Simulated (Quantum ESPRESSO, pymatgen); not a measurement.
# Which functional gets the lattice constants of Be right?

Beryllium, hexagonal, space group P6₃/mmc (No. 194), with a = 2.285 Å and c = 3.584 Å, as measured (Acta Crystallographica, Section B 40, 169 (1984)). The cell and the atoms were relaxed at zero pressure with three functionals in Quantum ESPRESSO.

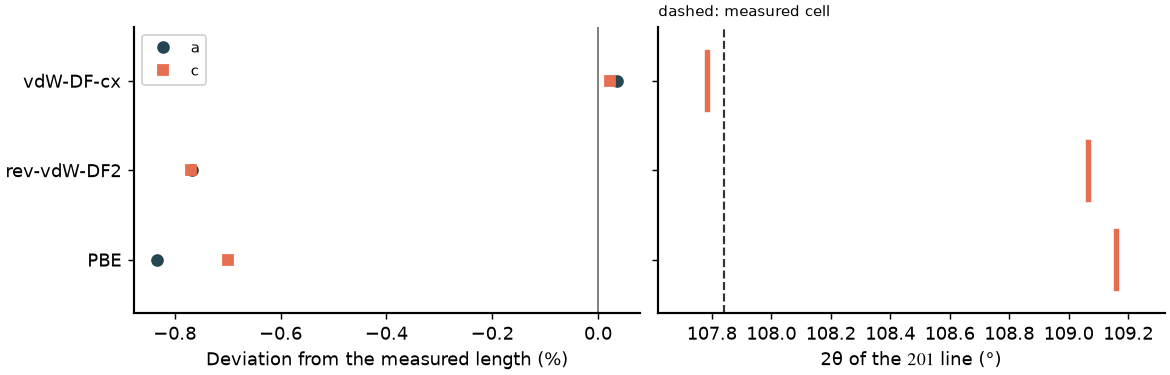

The volume deviates by −2.3 % with PBE, the smallest cell, to +0.1 % with vdW-DF-cx, the largest. In a powder pattern that matters: with Cu Kα radiation (1.5418 Å) the (201) line stands at 107.84° for the measured cell and between 107.78° and 109.16° for the computed ones. The computed cells leave out thermal expansion and zero-point motion, which usually make a real cell slightly larger; the temperature of the measurement isn't recorded.

| functional | a (Å) | c (Å) | volume (%) |
| --- | --- | --- | --- |
| measured | 2.285 | 3.584 |  |
| PBE | 2.266 | 3.559 | −2.3 |
| rev-vdW-DF2 | 2.268 | 3.557 | −2.3 |
| vdW-DF-cx | 2.286 | 3.585 | +0.1 |

What the underlying runs cost (Be), on shared hosts:

| program | run | level | atoms | k-mesh | cutoff | hardware | wall time |
| --- | --- | --- | --- | --- | --- | --- | --- |
| pymatgen | X-ray powder pattern | – | – | – | – | 3 threads of Intel Xeon at 2.80GHz (Skylake/Cascade Lake) | 2.9 s |
| Quantum ESPRESSO's pw.x | cell relaxation | PBE | 2 | 16×16×9 | 544.2 eV | 4 MPI ranks of Arm Neoverse V1 | 8.2 s |
| Quantum ESPRESSO's pw.x | cell relaxation | vdW-DF-cx | 2 | 16×16×9 | 544.2 eV | 4 MPI ranks of Arm Neoverse V1 | 22 s |
| Quantum ESPRESSO's pw.x | cell relaxation | rev-vdW-DF2 | 2 | 16×16×9 | 544.2 eV | 4 MPI ranks of Arm Neoverse V1 | 25 s |

[This study's Quantum ESPRESSO runs used version 7.5.]
